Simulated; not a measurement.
**Single-point calculation, with input and output: CH$_{4}$BClS**

- system: CH$_{4}$BClS
- method: RKS PBE-QIDH (frozen core)/def2-TZVPP

The geometry comes from this level: PBE0-D4/def2-TZVP.

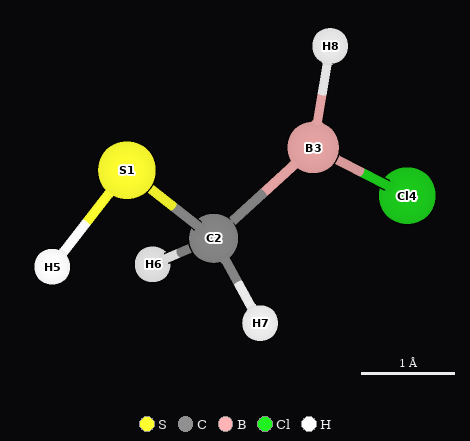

*The structure (ball-and-stick view, seen at a tilt; atoms are numbered from 1 in the order of the input).*

Bond lengths as drawn: B–C 1.56 Å, B–Cl 1.75 Å, B–H 1.19 Å, C–H 1.10 Å, C–S 1.81 Å and H–S 1.34 Å.

### Input
```yaml
crystal:
  periodic: [false, false, false]
  atoms:
    - {symbol: S, position_ang: [0.153113, 1.278833, -1.292031]}
    - {symbol: C, position_ang: [-0.375870, 0.072319, -0.052442]}
    - {symbol: B, position_ang: [0.841189, -0.669070, 0.577484]}
    - {symbol: Cl, position_ang: [0.545530, -1.878022, 1.801449]}
    - {symbol: H, position_ang: [-1.065997, 1.726730, -1.631954]}
    - {symbol: H, position_ang: [-1.044939, -0.675726, -0.492089]}
    - {symbol: H, position_ang: [-0.939008, 0.556795, 0.752910]}
    - {symbol: H, position_ang: [1.978080, -0.468858, 0.280775]}
basis:
  gaussian: {orbitals: def2-TZVPP}
hamiltonian: {xc: {name: PBE-QIDH}}
```

Run on 2 threads of Intel Xeon @ 2.50GHz, 11 GiB of memory available, shared host.

Command:
```bash
dft run in.yaml --threads 2 --pin off --events-out ev --progress --plain --max-ram 4352MiB
```

### Output
```
Functional definition: PBE-QIDH
  name "PBE-QIDH"
  cite "Brémond, Sancho-García, Pérez-Jiménez & Adamo, J. Chem. Phys. 141, 031101 (2014) doi:10.1063/1.4890314"
  cite "Perdew, Burke & Ernzerhof, Phys. Rev. Lett. 77, 3865 (1996) doi:10.1103/PhysRevLett.77.3865"
  parameter a = 3^(-1/3)
  parameter c = 1/3
  exchange = (1 - a)*pbe_x + a*exact_x
  correlation = (1 - c)*pbe_c + c*(mp2_os + mp2_ss)
1174 factors; integrals over basis functions are off by at most 1.1e-3 eV
mean field evaluation 1: about -25115.2423 eV, gradient 2.6e1 eV
mean field evaluation 2: about -25115.3879 eV, gradient 2.6e1 eV
mean field evaluation 4: about -25117.1679 eV, gradient 3.1e0 eV
mean field evaluation 8: about -25117.1965 eV, gradient 1.7e-1 eV
mean field evaluation 16: about -25117.1967 eV, gradient 5.4e-5 eV
mean field -25117.19666995 eV, -923.0399525734 hartree, gradient 3.6e-6 eV, S^2 0.000000; 0 other end points of the search recorded, 0 dependent functions left out
12 core orbitals not correlated: weight in the atoms' cores, before any rotation towards them, 1.000 or more for the frozen orbitals, at most 0.000 for the correlated occupied ones
reference -25117.19668149 eV, -923.0399529975 hartree; 12, 12 occupied and 178, 178 virtual orbitals, 1174 factors
second order -19.64228386 eV of doubles, -0.00000000 eV of singles
Total energy: -25123.74410945 eV, -923.2805665368 hartree
```

### Summary

- outcome: converged
- total energy: −25123.7441 eV
- mean-field energy: −25117.1967 eV
- SCF solution under orbital rotations: stable
- wall time: 8.5 s (CPU time 16 s)
- peak memory: 0.43 GiB
